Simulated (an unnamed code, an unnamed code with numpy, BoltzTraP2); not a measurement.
# Strain and the band edges of Rb2Te

Wanted: volume and shear deformation potentials of Rb2Te, with elastic constants from the same runs. The cell was relaxed beforehand at this level; its volume lies 10.1 % under that of the starting entry.

Program: the unnamed code. Level of theory: DFT LDA, scalar-relativistic, plane waves, PAW. Results are calculated unless marked as measured.

### Step 1. Starting point

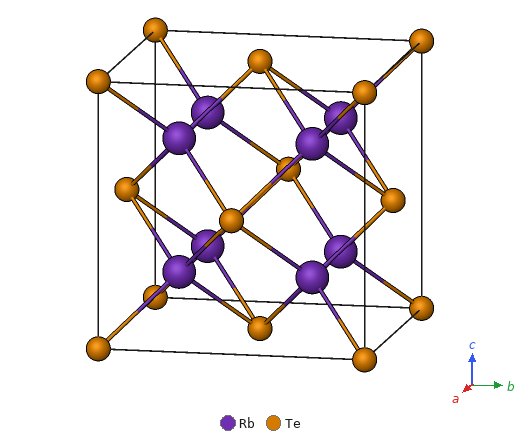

The starting structure, seen slightly off an axis (rubidium purple, tellurium orange). This picture shows the conventional cell, with its axes. Some periodic images of atoms are drawn too.

### Step 2. Tight relaxation

The runs that follow take small differences, which need a base closer to rest than an ordinary relaxation gives.

Input file input.yaml:

```yaml
crystal:
  lattice:
    - [0.0, 4.1347272995, 4.1347272995]
    - [4.1347272995, 0.0, 4.1347272995]
    - [4.1347272995, 4.1347272995, 0.0]
  atoms:
    - { symbol: Rb, position: [0.25, 0.25, 0.25] }
    - { symbol: Rb, position: [0.75, 0.75, 0.75] }
    - { symbol: Te, position: [0.0, 0.0, 0.0] }
kpoints:
  mp_grid: { grid: [6, 6, 6] }
hamiltonian:
  xc: lda
scf:
  occupations: { method: fixed }
output:
  forces: true
  stress: true
  eigenvalues: true
relax:
  adjacent_minimum: "off"
  f_tol: 0.001
  max_steps: 60
  cell: { stress_tol: 0.01 }
```

On the command line:

```console
> dft run input.yaml --threads 2 --pin off --max-ram 5120MiB --backend cpu --events-out ev --progress --plain --runs-dir out
```

Numbers of over 12 decimals in the logs are rounded to 6 here.

What it wrote:

```text
Engine: dft, aarch64-unknown-linux-gnu
Pseudopotentials: kind: paw
Pseudopotential: Rb, paw, valence charge 9, recommended cutoff 420 eV (normal), Rb.paw
Pseudopotential: Te, paw, valence charge 16, recommended cutoff 420 eV (normal), Te.paw
Functional definition: SPW92
  exchange = slater_x
  correlation = pw_c
Crystal: 3 atoms, lattice volume = 141.374 Å³
Basis set: ecut = 420 eV, 2733 PW (Γ)
[...]
F+E_penalty+E_count = -13171.76710267 eV   max|allowed force component| = 1.388e-16 eV/Å   (the final SCF, on the basis selected at the relaxed cell)
  cell:  # Å, volume = 141.1064 Å³
    - [0, 4.132113, 4.132113]
    - [4.132113, 0, 4.132113]
    - [4.132113, 4.132113, 0]
  atoms:
    - { symbol: Rb, position: [0.250000, 0.250000, 0.250000] }
    - { symbol: Rb, position: [0.75, 0.75, 0.75] }
    - { symbol: Te, position: [0, 0, 0] }
[key lines of the parts left out:]
SCF converged after 5 iterations
Free energy (F): -13171.767103 eV
Fermi energy:    3.229941 eV
P = ⅓ Tr σ = -0.0001 GPa (-0.001 kbar)
```

Elapsed: 6.1 s, on 2 threads of Arm Neoverse V1, shared host; peak memory 0.38 GiB.

Little changed from the start: no atom moved by 0.005 Å and no cell edge by 0.1 %.

Numbers from this step:

| Item | Value |
| --- | --- |
| free energy | -13171.7671 eV |
| pressure | -6.05e-5 GPa |
| energy per atom | -4390.5890 eV |
| volume per atom | 47.04 Å³ |
| VBM k | 0, -0.5, -0.5 |
| CBM k | 0, 0, 0 |
| gap on the ground-state mesh | 1.807 eV |
| direct gap on the ground-state mesh | 2.125 eV |

### Step 3. Curvature at the band edges

The curvature is taken from levels at small steps around each extremum, in 13 directions and at two step lengths.

Input file input.yaml:

```yaml
crystal:
  lattice:
    - [0.0, 4.1321133754, 4.1321133754]
    - [4.1321133754, 0.0, 4.1321133754]
    - [4.1321133754, 4.1321133754, 0.0]
  atoms:
    - { symbol: Rb, position: [0.25, 0.25, 0.25] }
    - { symbol: Rb, position: [0.75, 0.75, 0.75] }
    - { symbol: Te, position: [0.0, 0.0, 0.0] }
kpoints:
  mp_grid: { grid: [6, 6, 6] }
hamiltonian:
  xc: lda
scf:
  occupations: { method: gaussian, width: 0.01 }
  n_extra_bands: 9
output:
  eigenvalues: true
  eigenstates:
    kpoints:
      - [0.0, 0.0, 0.0]
      - [0.0, 0.00526117, 0.00526117]
      - [0.00526117, 0.0, 0.00526117]
      - [0.00526117, 0.00526117, 0.0]
      - [0.003720209, 0.003720209, 0.007440418]
      - [-0.003720209, 0.003720209, 0.0]
      - [0.003720209, 0.007440418, 0.003720209]
      - [-0.003720209, 0.0, 0.003720209]
      [... 151 more points cut here ...]
checkpoint:
  read: start.run
  write: ck
  compress: false
  write_wavefunctions: false
  write_every: 100000
```

What it wrote:

```text
[...]
Crystal: 3 atoms, lattice volume = 141.106 Å³
Basis set: ecut = 420 eV, 2733 PW (Γ)
Bands: 26, of which v1, the nominal top of the filled ones, is band 17 counted from 1 (16 counted from 0)
Symmetry: 48 space group operations
[...]
k-points: 16 of 216
[...]
--- Band table (eV; the first three rows and the last of 16) ---
  k-point 0: bands = [... 13 lower, -5.5185, 2.9114, 2.9114, 2.9114, 5.0368, 7.4449, 7.4449, 9.7225, ... 5 higher]
  k-point 1: bands = [... 13 lower, -5.4253, 2.7334, 2.9564, 2.9564, 5.5937, 7.5073, 7.5073, 9.0397, ... 5 higher]
  k-point 2: bands = [... 13 lower, -5.2661, 2.5643, 3.0493, 3.0493, 6.5316, 7.7040, 7.7040, 8.0565, ... 5 higher]
  k-point 15: bands = [... 13 lower, -5.1408, 2.5101, 2.9744, 3.2227, 6.1509, 7.4431, 8.1974, 8.8243, ... 5 higher]
[key lines of the parts left out:]
SCF converged after 2 iterations
Free energy (F): -13171.767103 eV
Fermi energy:    4.133438 eV
```

The job ended after 12 s (2 threads; peak memory 0.51 GiB; 24 s of CPU time).

This step gave:

| Item | Value |
| --- | --- |
| gap | 1.807 eV |
| least direct gap at the extrema | 2.125 eV |

Principal masses from central differences at 0.008 and 0.03 1/Å; none where several bands meet, where no mass tensor could be fitted or where the gap at the point is too small for a parabola. Band extrema:

```csv
band,point,k1,k2,k3,valleys in the zone,degeneracy,E - E_VBM (eV),direct gap there (eV),m1 (m_e),m2 (m_e),m3 (m_e),DOS mass of one valley (m_e),conductivity mass (m_e),non-parabolicity (1/eV)
conduction,Γ,0,0,0,1,1,1.807,2.125,0.277,0.277,0.277,0.277,0.277,-
conduction,X,0,-0.5,-0.5,3,1,2.805,2.805,0.623,1.57,1.57,1.16,1.04,-
valence,X,0,-0.5,-0.5,3,2,0,2.805,-,-,-,-,-,-
```

The refined gap is 1.807 eV, within a few meV of the value on the ground-state mesh. Spin–orbit coupling is left out, and with these heavy atoms it can move the edges and change the masses.

### Step 4. Strained cell: uniform, +0.5 %

Uniform scaling of the cell gives the volume potentials and the stiffness against it.

The cell differs from the one that the last finished run ended in (a 5.844 → 5.873 Å, b 5.844 → 5.873 Å, c 5.844 → 5.873 Å).

Input file input.yaml:

```yaml
crystal:
  lattice:
    - [0.0, 4.1527739423, 4.1527739423]
    - [4.1527739423, 0.0, 4.1527739423]
    - [4.1527739423, 4.1527739423, 0.0]
  atoms:
    - { symbol: Rb, position: [0.25, 0.25, 0.25] }
    - { symbol: Rb, position: [0.75, 0.75, 0.75] }
    - { symbol: Te, position: [0.0, 0.0, 0.0] }
kpoints:
  mp_grid: { grid: [6, 6, 6] }
hamiltonian:
  xc: lda
scf:
  occupations: { method: gaussian, width: 0.01 }
  n_extra_bands: 7
output:
  forces: true
  stress: true
  eigenvalues: true
  eigenstates:
    kpoints: [[0.0, 0.0, 0.0], [0.0, 0.5, 0.5], [0.5, 0.0, 0.5], [0.5, 0.5, 0.0]]
  write_potential: true
  volumetric_format: npy
```

What it wrote:

```text
[...]
Crystal: 3 atoms, lattice volume = 143.234 Å³
Basis set: ecut = 420 eV, 2741 PW (Γ)
Bands: 24, of which v1, the nominal top of the filled ones, is band 17 counted from 1 (16 counted from 0)
Symmetry: 48 space group operations
[...]
k-points: 16 of 216
[...]
k-point 0: bands = [... 13 lower, -5.6124, 2.8192, 2.8192, 2.8192, 4.9041, 7.3424, 7.3424, 9.5709, ... 3 higher]
  k-point 1: bands = [... 13 lower, -5.5261, 2.6403, 2.8620, 2.8620, 5.4544, 7.4014, 7.4014, 8.9010, ... 3 higher]
  k-point 2: bands = [... 13 lower, -5.3770, 2.4677, 2.9500, 2.9500, 6.3849, 7.5900, 7.5900, 7.9165, ... 3 higher]
  k-point 15: bands = [... 13 lower, -5.2572, 2.4157, 2.8695, 3.1121, 6.0491, 7.3135, 8.0623, 8.6922, ... 3 higher]
[key lines of the parts left out:]
SCF converged after 6 iterations
Free energy (F): -13171.765633 eV
Fermi energy:    4.011786 eV
P = ⅓ Tr σ = -0.2180 GPa (-2.180 kbar)
```

It took 2.5 s on 2 threads; peak memory 0.37 GiB; 4.9 s of CPU time.

From the run's Fermi level; bands 1 to 17 are filled. Levels at the listed points:

```csv
k1,k2,k3,band 15 (eV),band 16 (eV),band 17 (eV),band 18 (eV),band 19 (eV),band 20 (eV)
0,0,0,-1.193,-1.193,-1.193,0.8923,3.331,3.331
0,0.5,0.5,-1.809,-0.8924,-0.8924,1.921,2.981,4.34
0.5,0,0.5,-1.809,-0.8924,-0.8924,1.921,2.981,4.34
0.5,0.5,0,-1.809,-0.8924,-0.8924,1.921,2.981,4.34
```

The pressure is -0.22 GPa.

The run ends at a pressure of -0.22 GPa.

### Step 5. Strained cell: uniform, -0.5 %

The same strain reversed: the difference of the two runs gives the linear term.

The cell differs from the one that the last finished run ended in (a 5.873 → 5.814 Å, b 5.873 → 5.814 Å, c 5.873 → 5.814 Å).

Changes to input.yaml since step 4:

```diff
@@ -2,5 +2,5 @@
   lattice:
-    - [0.0, 4.1527739423, 4.1527739423]
-    - [4.1527739423, 0.0, 4.1527739423]
-    - [4.1527739423, 4.1527739423, 0.0]
+    - [0.0, 4.1114528085, 4.1114528085]
+    - [4.1114528085, 0.0, 4.1114528085]
+    - [4.1114528085, 4.1114528085, 0.0]
   atoms:
```

What it wrote:

```text
[...]
Crystal: 3 atoms, lattice volume = 139.000 Å³
Basis set: ecut = 420 eV, 2733 PW (Γ)
Bands: 24, of which v1, the nominal top of the filled ones, is band 17 counted from 1 (16 counted from 0)
Symmetry: 48 space group operations
[...]
k-points: 16 of 216
[...]
k-point 0: bands = [... 13 lower, -5.4225, 3.0057, 3.0057, 3.0057, 5.1726, 7.5492, 7.5492, 9.8773, ... 3 higher]
  k-point 1: bands = [... 13 lower, -5.3218, 2.8287, 3.0531, 3.0531, 5.7361, 7.6152, 7.6152, 9.1811, ... 3 higher]
  k-point 2: bands = [... 13 lower, -5.1519, 2.6634, 3.1509, 3.1509, 6.6811, 7.8201, 7.8201, 8.1996, ... 3 higher]
  k-point 15: bands = [... 13 lower, -5.0211, 2.6070, 3.0821, 3.3362, 6.2548, 7.5750, 8.3342, 8.9586, ... 3 higher]
[key lines of the parts left out:]
SCF converged after 6 iterations
Free energy (F): -13171.765585 eV
Fermi energy:    4.258089 eV
P = ⅓ Tr σ = 0.2344 GPa (2.344 kbar)
```

Wall time 2.3 s (2 threads); peak memory 0.37 GiB.

From the run's Fermi level; bands 1 to 17 are filled. Levels at the listed points:

```csv
k1,k2,k3,band 15 (eV),band 16 (eV),band 17 (eV),band 18 (eV),band 19 (eV),band 20 (eV)
0,0,0,-1.252,-1.252,-1.252,0.9145,3.291,3.291
0,0.5,0.5,-1.875,-0.9146,-0.9146,1.882,2.989,4.324
0.5,0,0.5,-1.875,-0.9146,-0.9146,1.882,2.989,4.324
0.5,0.5,0,-1.875,-0.9146,-0.9146,1.882,2.989,4.324
```

The pressure is 0.23 GPa.

The run ends at a pressure of 0.23 GPa.

### Step 6. Strained cell: along z, +0.5 %

A stretch along z lowers the symmetry: it can split degenerate edges and shift valleys on the z axis against those on x and y.

The cell differs from the one that the last finished run ended in (a 5.814 → 5.858 Å, b 5.814 → 5.858 Å, c 5.814 → 5.844 Å).

Changes to input.yaml since step 5:

```diff
@@ -2,5 +2,5 @@
   lattice:
-    - [0.0, 4.1114528085, 4.1114528085]
-    - [4.1114528085, 0.0, 4.1114528085]
-    - [4.1114528085, 4.1114528085, 0.0]
+    - [0.0, 4.1321133754, 4.1527739423]
+    - [4.1321133754, 0.0, 4.1527739423]
+    - [4.1321133754, 4.1321133754, 0.0]
   atoms:
```

What it wrote:

```text
[...]
Crystal: 3 atoms, lattice volume = 141.812 Å³
Basis set: ecut = 420 eV, 2733 PW (Γ)
Bands: 24, of which v1, the nominal top of the filled ones, is band 17 counted from 1 (16 counted from 0)
Symmetry: 16 space group operations
[...]
k-points: 30 of 216
[...]
k-point 0: bands = [... 13 lower, -5.5501, 2.8773, 2.8821, 2.8821, 4.9923, 7.4016, 7.4195, 9.6335, ... 3 higher]
  k-point 1: bands = [... 13 lower, -5.4592, 2.7022, 2.9228, 2.9268, 5.5470, 7.4627, 7.4809, 8.9928, ... 3 higher]
  k-point 2: bands = [... 13 lower, -5.3034, 2.5318, 3.0131, 3.0188, 6.4825, 7.6560, 7.6755, 8.0099, ... 3 higher]
  k-point 29: bands = [... 13 lower, -5.1815, 2.2566, 3.1966, 3.1966, 5.9943, 7.0873, 8.4202, 9.0204, ... 3 higher]
[key lines of the parts left out:]
SCF converged after 6 iterations
Free energy (F): -13171.766847 eV
Fermi energy:    4.094492 eV
P = ⅓ Tr σ = -0.0747 GPa (-0.747 kbar)
```

Elapsed: 3.9 s, on 2 threads; peak memory 0.4 GiB.

From the run's Fermi level; bands 1 to 17 are filled. Levels at the listed points:

```csv
k1,k2,k3,band 15 (eV),band 16 (eV),band 17 (eV),band 18 (eV),band 19 (eV),band 20 (eV)
0,0,0,-1.217,-1.212,-1.212,0.8979,3.307,3.325
0,0.5,0.5,-1.83,-0.9054,-0.9018,1.91,2.977,4.337
0.5,0,0.5,-1.83,-0.9054,-0.9018,1.91,2.977,4.337
0.5,0.5,0,-1.838,-0.8979,-0.8979,1.9,2.993,4.326
```

At this level the gap is 1.80 eV on the k-mesh of the self-consistent run, which can miss the band edges.

### Step 7. Strained cell: along z, -0.5 %

The opposite sign, so that central differences cancel the even orders.

The cell differs from the one that the last finished run ended in (a 5.858 → 5.829 Å, b 5.858 → 5.829 Å, γ 59.8 → 60.2°).

Changes to input.yaml since step 6:

```diff
@@ -2,4 +2,4 @@
   lattice:
-    - [0.0, 4.1321133754, 4.1527739423]
-    - [4.1321133754, 0.0, 4.1527739423]
+    - [0.0, 4.1321133754, 4.1114528085]
+    - [4.1321133754, 0.0, 4.1114528085]
     - [4.1321133754, 4.1321133754, 0.0]
```

What it wrote:

```text
[...]
Crystal: 3 atoms, lattice volume = 140.401 Å³
Basis set: ecut = 420 eV, 2733 PW (Γ)
Bands: 24, of which v1, the nominal top of the filled ones, is band 17 counted from 1 (16 counted from 0)
Symmetry: 16 space group operations
[...]
k-points: 30 of 216
[...]
k-point 0: bands = [... 13 lower, -5.4867, 2.9411, 2.9411, 2.9458, 5.0819, 7.4704, 7.4885, 9.7544, ... 3 higher]
  k-point 1: bands = [... 13 lower, -5.3911, 2.7650, 2.9865, 2.9904, 5.6409, 7.5338, 7.5523, 9.0862, ... 3 higher]
  k-point 2: bands = [... 13 lower, -5.2284, 2.5971, 3.0801, 3.0858, 6.5812, 7.7328, 7.7521, 8.1042, ... 3 higher]
  k-point 29: bands = [... 13 lower, -5.1081, 2.3269, 3.2637, 3.2637, 6.0766, 7.1509, 8.5121, 9.1928, ... 3 higher]
[key lines of the parts left out:]
SCF converged after 6 iterations
Free energy (F): -13171.766846 eV
Fermi energy:    4.176536 eV
P = ⅓ Tr σ = 0.0760 GPa (0.760 kbar)
```

Elapsed: 3.8 s, on 2 threads; peak memory 0.4 GiB; 7.4 s of CPU time.

From the run's Fermi level; bands 1 to 17 are filled. Levels at the listed points:

```csv
k1,k2,k3,band 15 (eV),band 16 (eV),band 17 (eV),band 18 (eV),band 19 (eV),band 20 (eV)
0,0,0,-1.235,-1.235,-1.231,0.9053,3.294,3.312
0,0.5,0.5,-1.857,-0.909,-0.9054,1.89,2.99,4.324
0.5,0,0.5,-1.857,-0.909,-0.9054,1.89,2.99,4.324
0.5,0.5,0,-1.85,-0.9128,-0.9128,1.9,2.974,4.336
```

The run ends at a pressure of 0.08 GPa.

### Step 8. Strained cell: shear along [111], +0.5 %

A shear along [111] gives the trigonal potential and C44. The ions follow it, since the sublattices can shift against each other.

The cell differs from the one that the last finished run ended in (a 5.829 → 5.873 Å, b 5.829 → 5.873 Å, c 5.844 → 5.873 Å, α 59.9 → 59.3°, β 59.9 → 59.3°, γ 60.2 → 59.3°).

input.yaml, the sections that differ from step 7:

```yaml
crystal:
  lattice:
    - [0.0413211338, 4.1527739423, 4.1527739423]
    - [4.1527739423, 0.0413211338, 4.1527739423]
    - [4.1527739423, 4.1527739423, 0.0413211338]
  atoms:
    - { symbol: Rb, position: [0.25, 0.25, 0.25] }
    - { symbol: Rb, position: [0.75, 0.75, 0.75] }
    - { symbol: Te, position: [0.0, 0.0, 0.0] }
relax:
  adjacent_minimum: "off"
  f_tol: 0.002
  max_steps: 30
# kpoints, hamiltonian, scf, output: as in step 7
```

What it wrote:

```text
[...]
k-point 31: bands = [... 13 lower, -5.1951, 2.5129, 3.1083, 3.1083, 7.0931, 7.2822, 7.8786, 7.8786, ... 3 higher]
--- Relaxed structure (3 steps of the walk, 3 accepted, 0 SCFs on fresh bases) ---
  F+E_penalty+E_count = -13171.76635233 eV   max|allowed force component| = 2.171e-4 eV/Å
  atoms:
    - { symbol: Rb, position: [0.248769, 0.248769, 0.248769] }
    - { symbol: Rb, position: [0.751231, 0.751231, 0.751231] }
    - { symbol: Te, position: [-1.4029344261672747e-19, 0, 0] }
[key lines of the parts left out:]
SCF converged after 5 iterations
Free energy (F): -13171.766352 eV
Fermi energy:    4.137702 eV
P = ⅓ Tr σ = -0.0002 GPa (-0.002 kbar)
```

It took 10 s on 2 threads; peak memory 0.41 GiB; 20 s of CPU time.

From the run's Fermi level; bands 1 to 17 are filled. Levels at the listed points:

```csv
k1,k2,k3,band 15 (eV),band 16 (eV),band 17 (eV),band 18 (eV),band 19 (eV),band 20 (eV)
0,0,0,-1.244,-1.216,-1.216,0.8994,3.309,3.309
0,0.5,0.5,-1.845,-0.9148,-0.8995,1.898,2.982,4.329
0.5,0,0.5,-1.845,-0.9148,-0.8995,1.898,2.982,4.329
0.5,0.5,0,-1.845,-0.9148,-0.8995,1.898,2.982,4.329
```

### Step 9. Strained cell: shear along [111], -0.5 %

The opposite sign, so that central differences cancel the even orders.

The cell differs from the one that the last finished run ended in (a 5.873 → 5.815 Å, b 5.873 → 5.815 Å, c 5.873 → 5.815 Å, α 59.3 → 60.7°, β 59.3 → 60.7°, γ 59.3 → 60.7°).

Changes to input.yaml since step 8:

```diff
@@ -2,5 +2,5 @@
   lattice:
-    - [0.0413211338, 4.1527739423, 4.1527739423]
-    - [4.1527739423, 0.0413211338, 4.1527739423]
-    - [4.1527739423, 4.1527739423, 0.0413211338]
+    - [-0.0413211338, 4.1114528085, 4.1114528085]
+    - [4.1114528085, -0.0413211338, 4.1114528085]
+    - [4.1114528085, 4.1114528085, -0.0413211338]
   atoms:
```

What it wrote:

```text
[...]
Crystal: 3 atoms, lattice volume = 141.096 Å³
Basis set: ecut = 420 eV, 2733 PW (Γ)
Bands: 24, of which v1, the nominal top of the filled ones, is band 17 counted from 1 (16 counted from 0)
Symmetry: 12 space group operations
[...]
k-points: 32 of 216
[...]
k-point 31: bands = [... 13 lower, -5.1963, 2.5561, 3.0880, 3.0880, 7.0970, 7.2532, 7.8514, 7.8514, ... 3 higher]
--- Relaxed structure (3 steps of the walk, 3 accepted, 0 SCFs on fresh bases) ---
  F+E_penalty+E_count = -13171.76636052 eV   max|allowed force component| = 7.164e-4 eV/Å
  atoms:
    - { symbol: Rb, position: [0.251271, 0.251271, 0.251271] }
    - { symbol: Rb, position: [0.748729, 0.748729, 0.748729] }
    - { symbol: Te, position: [0.0, 0, 0] }
[key lines of the parts left out:]
SCF converged after 5 iterations
Free energy (F): -13171.766361 eV
Fermi energy:    4.137743 eV
P = ⅓ Tr σ = -0.0001 GPa (-0.001 kbar)
```

The job ended after 10 s (2 threads; peak memory 0.41 GiB; 19 s of CPU time).

From the run's Fermi level; bands 1 to 17 are filled. Levels at the listed points:

```csv
k1,k2,k3,band 15 (eV),band 16 (eV),band 17 (eV),band 18 (eV),band 19 (eV),band 20 (eV)
0,0,0,-1.234,-1.234,-1.207,0.8994,3.309,3.309
0,0.5,0.5,-1.845,-0.9149,-0.8994,1.898,2.982,4.329
0.5,0,0.5,-1.845,-0.9149,-0.8994,1.898,2.982,4.329
0.5,0.5,0,-1.845,-0.9149,-0.8994,1.898,2.982,4.329
```

The relaxation ends 0.2 meV an atom lower, with a largest force component of 7.2e-4 eV/Å.

### Step 10. Deformation potentials

Levels of different cells share no zero. Differences between bands need none; single edges are taken against the potential at the nuclei and a deep semicore band.

This step: DFT LDA, scalar-relativistic, plane waves, PAW (unnamed code with numpy post-processing).

This step gave:

| Quantity | Value |
| --- | --- |
| bulk modulus | 15.1 GPa |
| conduction volume potential | -1.497 eV, from the deepest semicore band |
| valence volume potential | -0.016 eV, from the deepest semicore band |
| C11 | 23.3 GPa |
| C12 | 10.9 GPa |
| C44 | 5.7 GPa |
| volume deformation potential of the gap | -1.481 eV, dE_gap/dlnV |
| pressure coefficient of the gap | 98.2 meV/GPa |

Central differences at +-0.005; hydro per unit volume strain; trig: xy = yz = xz; mean over a degenerate set; potential at the nuclei: smooth potential under a Gaussian of 0.2 Å, mean over atoms; neither reference gives absolute potentials. Deformation, by row:

```csv
strain,band,point,kx (Å⁻¹),ky (Å⁻¹),kz (Å⁻¹),"dE/d(strain), from the electrostatic potential at the nuclei (eV)",the same from the deepest semicore band (eV),lowest branch less the mean (eV),highest branch less the mean (eV)
hydro,conduction,Γ,0,0,0,-0.474,-1.497,-,-
hydro,valence,X,-0.76,0,0,1.007,-0.016,0,0
zz,conduction,Γ,0,0,0,-0.485,-1.508,-,-
zz,valence,X,-0.76,0,0,0.616,-0.407,-0.358,0.358
zz,valence,X,0,0,-0.76,1.757,0.734,0,0
trig,conduction,Γ,0,0,0,-0.001,0.016,-,-
trig,valence,X,-0.76,0,0,0.001,0.018,-1.54,1.54
```

One per cent more volume, by uniform scaling, moves the gap of 1.81 eV by -15 meV.

### Step 11. Outcome

- bulk modulus: 15.1 GPa
- conduction volume potential: -1.497 eV, from the deepest semicore band
- valence volume potential: -0.016 eV, from the deepest semicore band
- C11: 23.3 GPa
- C12: 10.9 GPa
- C44: 5.7 GPa
- volume deformation potential of the gap: -1.481 eV, dE_gap/dlnV
- pressure coefficient of the gap: 98.2 meV/GPa

The gap changes by -1.48 eV per unit of uniform volume strain, and by 98 meV per GPa of hydrostatic pressure. Uniform shrinking of the cell opens the gap. Differences between bands need no reference. Shifts of a single edge depend on the reference, and neither one used here is absolute. Spin–orbit coupling is left out, which can shift and split bands of the heavier elements.

[Launcher and loader lines and one remark on files are left out of these logs.]

[Logs are printed without paths, hosts, clocks, repeated set-up lines and the standing remarks that a program may print on its own settings, such as how far it seeks lower states.]

[Hosts, paths, dates, database ids (printed as entryN), source tags and the programs' standing remarks are cut or masked in the printed files.]
